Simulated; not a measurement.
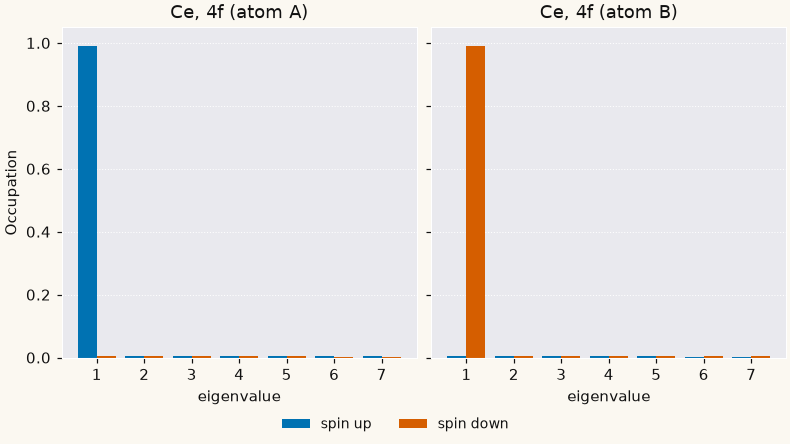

Eigenvalues of the local occupation matrix of the f shell, one panel for each unlike atom (Löwdin-orthogonalised atomic projectors).

System: CeGaGe, space group I4_1md, 6 atoms in the cell, CeGaGe type.

DFT PBE+U, scalar-relativistic, plane waves, PAW, Ueff = 5 eV on Ce f, spin-polarised, 5×5×5 k mesh, 420 eV cutoff.

What configuration do these occupations show?

Answer. Counting eigenvalues over 0.6 as filled, Ce (atom A) has 1 filled f state (f¹), 1 up and 0 down; the eigenvalues sum to 1.0; Ce (atom B) has 1 filled f state (f¹), 0 up and 1 down; the eigenvalues sum to 1.0.

The run may have settled in a state above the lowest, so this need not be the ground state. The k mesh is coarse for this system.

Run time: the PBE+U single point behind this (6 atoms in its input) needed 53 s on 4 threads of Arm Neoverse V2, with a peak memory of 0.89 GiB. The host was shared, and the program was a development build.
